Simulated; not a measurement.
# Hf seen along its three axes

Hafnium (Hf) in the hexagonal space group P6₃/mmc; a = 3.160 Å and c = 4.996 Å. Cell and atoms were relaxed with PBEsol.

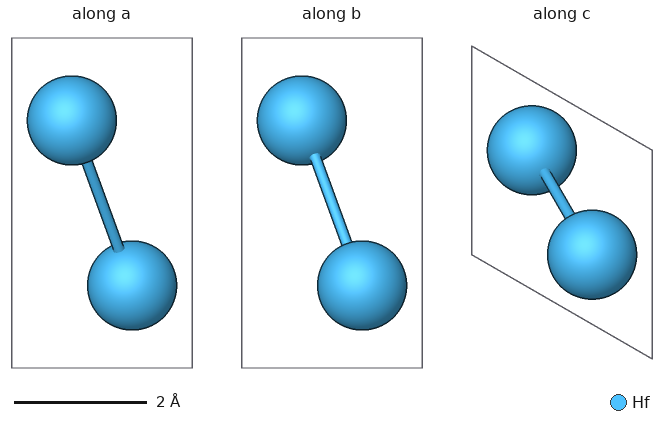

Down c the outline of the cell is a rhombus with angles of 60° and 120°, 3.16 Å on a side. The other two views show the cell's height c = 5.00 Å.

Run time: 11 s on 4 threads of Intel Xeon Platinum 8488C (Sapphire Rapids), shared host (cell relaxation, PBEsol, Hf, 2 atoms, k-mesh 15×15×8, cutoff 420 eV).
